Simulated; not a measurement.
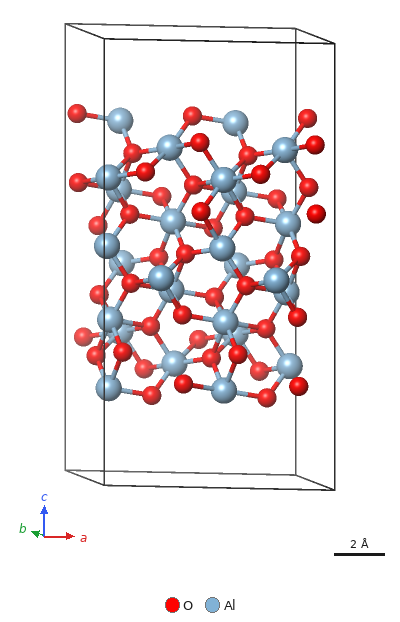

**Figure 1.** The structure (ball-and-stick view of the 2 × 1 repeat of the cell, with the vacuum cut short, seen slightly off an axis). An atom can appear more than once, as a periodic image.

Single-point calculation, with input and output: Al₂O₃ (part 1 of 2)

Al₂O₃ (slab, 30 atoms in the cell), computed with DFT r2SCAN, scalar-relativistic, plane waves, PAW, no spin polarisation.

The structure derives from an entry of the Crystallography Open Database. It belongs to a series of runs on one base structure; here: (1 0 1) slab cut from the bulk. Figures and captions count atoms from 1; the log counts them from 0 in places.

## The input
```yaml
crystal:
  lattice:
    - [4.7591429034, 0.0, 0.0]
    - [-2.3795714517, 4.5442845692, 0.0]
    - [0.0, 0.0, 26.3429763104]
  atoms:
    - { symbol: O, position: [0.5480875288, 0.4025605559, 0.2847058704] }
    - { symbol: Al, position: [0.1167268906, 0.2334537812, 0.2983812847] }
    - { symbol: O, position: [0.6714392673, 0.9556495313, 0.3135806604] }
    - { symbol: Al, position: [0.8389226406, 0.6778452813, 0.3287800362] }
    - { symbol: O, position: [0.1011765041, 0.5087385066, 0.3424554505] }
    - { symbol: O, position: [0.1730228709, 0.0396602434, 0.3592736062] }
    - { symbol: Al, position: [0.4352767344, 0.8705534687, 0.3729490205] }
    - { symbol: O, position: [0.6027601077, 0.5927492188, 0.3881483963] }
    - { symbol: Al, position: [0.1574724844, 0.3149449688, 0.403347772] }
    - { symbol: O, position: [0.7261118462, 0.1458381941, 0.4170231863] }
    - { symbol: O, position: [0.1851872163, 0.6767599309, 0.4338413421] }
    - { symbol: Al, position: [0.7538265781, 0.5076531563, 0.4475167564] }
    - { symbol: O, position: [0.3085389548, 0.2298489063, 0.4627161321] }
    - { symbol: Al, position: [0.4760223282, 0.9520446563, 0.4779155078] }
    - { symbol: O, position: [0.7382761917, 0.7829378816, 0.4915909221] }
    - { symbol: O, position: [0.8101225584, 0.3138596184, 0.5084090779] }
    - { symbol: Al, position: [0.0723764219, 0.1447528438, 0.5220844922] }
    - { symbol: O, position: [0.2398597952, 0.8669485938, 0.5372838679] }
    - { symbol: Al, position: [0.7945721719, 0.5891443438, 0.5524832436] }
    - { symbol: O, position: [0.3632115337, 0.4200375692, 0.5661586579] }
    - { symbol: O, position: [0.8222869038, 0.950959306, 0.5829768137] }
    - { symbol: Al, position: [0.3909262656, 0.7818525313, 0.596652228] }
    - { symbol: O, position: [0.9456386423, 0.5040482813, 0.6118516037] }
    - { symbol: Al, position: [0.1131220157, 0.2262440313, 0.6270509795] }
    - { symbol: O, position: [0.3753758792, 0.0571372567, 0.6407263938] }
    - { symbol: O, position: [0.4472222459, 0.5880589935, 0.6575445495] }
    - { symbol: Al, position: [0.7094761094, 0.4189522188, 0.6712199638] }
    - { symbol: O, position: [0.8769594827, 0.1411479688, 0.6864193396] }
    - { symbol: Al, position: [0.4316718594, 0.8633437189, 0.7016187153] }
    - { symbol: O, position: [0.0003112213, 0.6942369442, 0.7152941296] }
basis:
  ecutwfc: 500
kpoints:
  mp_grid: { grid: [6, 6, 1] }
hamiltonian:
  xc: r2scan
scf:
  occupations: { method: gaussian, width: 0.05 }
output:
  forces: true
  stress: true
  eigenvalues: true
  write_density: true
  write_potential: true
  elf: true
  volumetric_format: npy
efield:
  axis: 3
  dipole_correction: true
  ramp_width: 0.04
```

Launched with:
```bash
dft run input.yaml --threads 4 --pin off --max-ram 10240MiB --backend cpu --events-out ev --progress --plain --runs-dir out
```

## Output
```
Engine: dft, x86_64-unknown-linux-gnu
Pseudopotentials: kind: paw
Pseudopotential: O, paw, valence charge 6, recommended cutoff 500 eV (meta_gga), O.paw
Pseudopotential: Al, paw, valence charge 3, recommended cutoff 500 eV (meta_gga), Al.paw
Functional definition: r2SCAN
  parameter k0 = 0.174
  parameter k1 = 0.065
  parameter a1 = 4.9479
  exchange = r2scan_x(k0 = k0, k1 = k1, a1 = a1)
  correlation = r2scan_c
Crystal: 30 atoms, lattice volume = 569.717 Å³
Basis set: ecut = 500 eV, 14529 PW (Γ), exchange–correlation on 144×160×800 points (64 copies of the dense FFT grid, shifted against one another)
Bands: 102, of which v1, the nominal top of the filled ones, is band 72 counted from 1 (71 counted from 0)
Symmetry: 1 space group operations
k-points: 20 of 36 (time reversal used)
Non-local potential: O, projectors of the file, l = 0: 2, l = 1: 2, l = 2: 1
Non-local potential: Al, projectors of the file, l = 0: 2, l = 1: 2, l = 2: 1
PAW form: soft (Blöchl's): semilocal exchange-correlation on the pseudo side does not see the compensation charge
PAW frozen core: O, regenerated for the run's functional (the file was generated under x = pbe(κ = 0.804, μ = 0.2195149727645171), c = pbe(β = 0.06672455060314922))
PAW frozen core: Al, regenerated for the run's functional (the file was generated under x = pbe(κ = 0.804, μ = 0.2195149727645171), c = pbe(β = 0.06672455060314922))
PAW one-centre angular grid: O, 302 points (default); XC on 160 Gauss nodes
PAW one-centre angular grid: Al, 302 points (default); XC on 160 Gauss nodes
Initial density: superposition of atomic densities (neutral atoms: chi_scale 0, normalization atom), corrected by the library's trained network
Initial wavefunctions: pseudopotential atomic-orbital guess
Functional: x = r2scan, c = r2scan; τ floored in thin density (d = 2e-4 eV/Å³)
SCF iter   1: F=—  HF=-16760.467032 eV  |F-HF|=—  |Δ(HF+E_count)|=         —  Δρ=6.88e-3  dr2=3.75e-1  dr2_τ=1.76e0  ethr=1.77e-3  p=0.000 e·Å  D=1.76e-12 V/Å  ΔV_dip=-0.00 eV  dr2_dipole=9.35e-9  V_vac-E_F(+/−)=4.75/4.75 eV  ⟨swp⟩=7.3  Hψ=10548  notcnv=0  defer=386
efield: sawtooth ramp at fractional position 0.9800 (placed from the atoms, in the widest stretch of the axis that holds none; the zero of the levels goes with the place), width 0.0400; the density the first Hamiltonian is built on has a dipole p = 0.000 e·Å; the dipole correction subtracts the counter field D = 1.76e-12 V/Å, which shifts the + side's vacuum level by -0.00 eV against the − side's; the planar-averaged density in the ramp window peaks in size at 1.6e-6 e/Å³
preconditioner: auto → Resta (q_TF=auto, 2.169 Å⁻¹)  ε∞=2.2  [insulator: Δε(μ)=2.246 eV  Ē_g=16.719 eV  σ=0.050 eV  W_gap=1.00  n_scr=100 (ndim 8)  ℏωp=18.7 eV  f_vac=0.486  D(μ)=0.00/eV (n_scr^D=0)  ε∞_Penn≈2.2  vacuum switching on, ρ_ref=2.0e-2 e/Å³]
SCF iter   2: F=—  HF=-16761.810348 eV  |F-HF|=—  |Δ(HF+E_count)|=    1.34e0  Δρ=4.53e-3  dr2=6.72e-2  dr2_τ=1.04e-2  ethr=2.60e-4  p=0.000 e·Å  D=1.58e-5 V/Å  ΔV_dip=-0.00 eV  dr2_dipole=4.41e-9  V_vac-E_F(+/−)=4.60/4.60 eV  ⟨swp⟩=3.0  Hψ=3972  notcnv=0  defer=514
SCF iter   3: F=—  HF=-16761.809854 eV  |F-HF|=—  |Δ(HF+E_count)|=   4.95e-4  Δρ=2.14e-3  dr2=1.90e-2  dr2_τ=2.40e-3  ethr=4.67e-5  p=0.000 e·Å  D=1.19e-6 V/Å  ΔV_dip=-0.00 eV  dr2_dipole=1.07e-11  V_vac-E_F(+/−)=4.68/4.68 eV  ⟨swp⟩=2.4  Hψ=2761  notcnv=0  defer=514
SCF iter   4: F=—  HF=-16761.808598 eV  |F-HF|=—  |Δ(HF+E_count)|=   1.26e-3  Δρ=6.99e-4  dr2=2.18e-3  dr2_τ=4.24e-4  ethr=1.32e-5  p=-0.000 e·Å  D=-3.57e-6 V/Å  ΔV_dip=0.00 eV  dr2_dipole=1.19e-10  V_vac-E_F(+/−)=4.67/4.67 eV  ⟨swp⟩=2.5  Hψ=3575  notcnv=0  defer=516
SCF iter   5: F=—  HF=-16761.808431 eV  |F-HF|=—  |Δ(HF+E_count)|=   1.67e-4  Δρ=1.96e-4  dr2=1.54e-4  dr2_τ=3.01e-5  ethr=1.51e-6  p=-0.000 e·Å  D=-9.40e-7 V/Å  ΔV_dip=0.00 eV  dr2_dipole=9.91e-12  V_vac-E_F(+/−)=4.68/4.68 eV  ⟨swp⟩=3.0  Hψ=2766  notcnv=0  defer=516
SCF iter   6: F=—  HF=-16761.808433 eV  |F-HF|=—  |Δ(HF+E_count)|=   2.19e-6  Δρ=7.12e-5  dr2=1.80e-5  dr2_τ=2.98e-6  ethr=1.07e-7  p=-0.000 e·Å  D=-4.13e-7 V/Å  ΔV_dip=0.00 eV  dr2_dipole=8.82e-13  V_vac-E_F(+/−)=4.68/4.68 eV  ⟨swp⟩=3.0  Hψ=3279  notcnv=0  defer=516
SCF iter   7: F=—  HF=-16761.808378 eV  |F-HF|=—  |Δ(HF+E_count)|=   5.52e-5  Δρ=2.13e-5  dr2=1.86e-6  dr2_τ=2.05e-7  ethr=1.25e-8  p=-0.000 e·Å  D=-4.10e-7 V/Å  ΔV_dip=0.00 eV  dr2_dipole=1.51e-12  V_vac-E_F(+/−)=4.68/4.68 eV  ⟨swp⟩=2.0  Hψ=2829  notcnv=0  defer=516
SCF iter   8: F=—  HF=-16761.808379 eV  |F-HF|=—  |Δ(HF+E_count)|=   1.13e-6  Δρ=5.65e-6  dr2=1.32e-7  dr2_τ=1.53e-8  ethr=1.29e-9  p=-0.000 e·Å  D=-1.50e-7 V/Å  ΔV_dip=0.00 eV  dr2_dipole=2.09e-13  V_vac-E_F(+/−)=4.68/4.68 eV  ⟨swp⟩=2.0  Hψ=2921  notcnv=0  defer=516
SCF iter   9: F=-16761.808379 eV  HF=-16761.808379 eV  |F-HF|=5.11e-9  |Δ(HF+E_count)|=   1.28e-7  Δρ=1.46e-6  dr2=1.16e-8  dr2_τ=8.89e-10  ethr=6.94e-11  p=-0.000 e·Å  D=-2.11e-9 V/Å  ΔV_dip=0.00 eV  dr2_dipole=6.16e-15  V_vac-E_F(+/−)=4.68/4.68 eV  ⟨swp⟩=31.6  Hψ=24184  notcnv=0
SCF 1 converged in 9 iterations: F = -16761.808379 eV  dr2 = 1.16e-8
  greatest PAW one-centre occupation: 0.867 electrons in one spin orbital (limit 2), on the O atom at site 5 (counted from 0), in its partial waves of l = 0
```

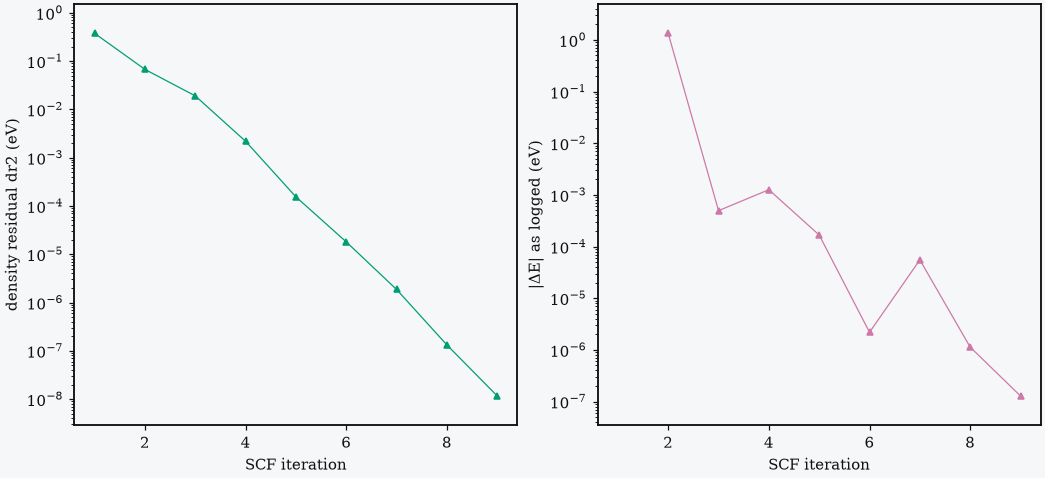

**Figure 2.** Convergence of the self-consistent field: density residual dr2 and size of the energy change against the SCF iteration. The residual falls at every step.

```
WARN: The output density's exchange-correlation potential varies sharply where the density is thin. Do not read a vacuum level from v_tot or v_xc, or from such a field of the output density. On a cell that repeats whose density bears no net charge and no dipole along the vacuum's axis use v_es (v_loc + v_h of the components); under efield.dipole_correction with no amplitude use v_es + v_field, which holds any external_charges[].barrier, or the levels of the report's work_function block, which leave it out; under a non-zero efield.amplitude the vacuum is tilted and has no level; on a cell that repeats and bears such a dipole with no correction it is tilted too, and efield.dipole_correction with no amplitude gives each side of its ramp a level where efield: is served; in a cell that repeats whose density bears a net charge (total_charge, or a fill off its count) it is curved and has none; of a slab under crystal.periodic whose density bears no net charge use v_es, which has a level on each side, short of where the two are joined; of another it falls or rises all the way out and has none; of a slab beside external_charges read slab_vacuum_level instead, which it has where they leave it neutral. The grid or the basis barely resolves most such structure, and the values can differ between equally converged runs; as a rule a tighter scf.convergence.dr2_threshold does not remove it. Where the density itself ripples (under the LDA too) a higher basis.ecutwfc lessens it. The files hold the spikes' plane waves up to the density's cutoff. Files: v_tot_of_output_density and the like, and their columns of v_z.tsv (output.write_potential); v_xc_of_output_density and the like, and their columns of v_comp_z.tsv (output.write_potential_components). Measured: with its Gaussian average of σ = 0.25 Å subtracted twice, the exchange-correlation potential is over 0.1 eV at 6955 of the grid points where the equally averaged density (valence and model cores) is under 1e-3 e/Å³, and 0.519 eV at the most among them, at an averaged density of 4.7e-9 e/Å³. The input density's (outcome.potential() and, of a run that writes arrays, v_tot and v_xc) is over 0.1 eV, so measured, at 1 points of its own thin density, 0.101 eV at the most. See output.write_potential in the manual, Limitations
SCF converged after 9 iterations
Free energy (F): -16761.808379 eV
Harris-Foulkes:  -16761.808379 eV  (|F-HF|=5.11e-9)
Internal energy: -16761.808379 eV  (E = F + TS)
E sigma→0 (E₀):  -16761.808379 eV
Fermi energy:    1.896171 eV
Dipole field:    D = 0.000000 V/Å  (p = 0.000000 e·Å, saw-weighted, corrected)
Work function:   Φ+ = 4.6794 eV   Φ− = 4.6794 eV
Levels:          The Fermi level and band energies are counted from a zero that moves with the ramp; work functions are not
--- Per-component energies (eV) ---
  E_band       = -1008.962356
  E_kinetic    = 3546.153988
  E_local      = -121331.768355  (includes V_loc(G=0)·N_el)
  E_nonlocal   = 953.948356
  E_hartree    = 59359.747490
  E_xc         = -1792.409076
  E_vxc        = -2322.947629  (∫ρ·V_xc dr)
  E_paw        = -8565.336545  (= ΣΔE_a)
  E_vpaw       = -716.842126  (= ΣTr[D̂ρ^β])
  E_aug_tail   = 0.018477  (compensation charges beyond the density's cutoff)
  E_vtau       = 142.987145  (kinetic-family band-sum trace: ∫τ·v_τ [+ j·A + Jᵃ·Aᵃ] dr)
  E_efield     = 0.000000  (sawtooth field / dipole correction)
  E_vefield    = 0.000000  (∫n·V_field dr)
  E_ewald      = 51069.133520
  E_core_change = -1.296233  (= ΣΔE_core)
  E_smearing   = -0.000000  (= −TS)
  E_closure    = 0.000000  (closes the sum)
  Σ components = -16761.808379   (vs F -16761.808379, Δ=0.00e0)
```

The r2SCAN single point behind this (30 atoms in its input) needed 30 s (wall time) on 4 threads of AMD EPYC 9R45 (Zen 5), with a peak memory of 3.1 GiB. The host was shared with other jobs. The program was a development build.
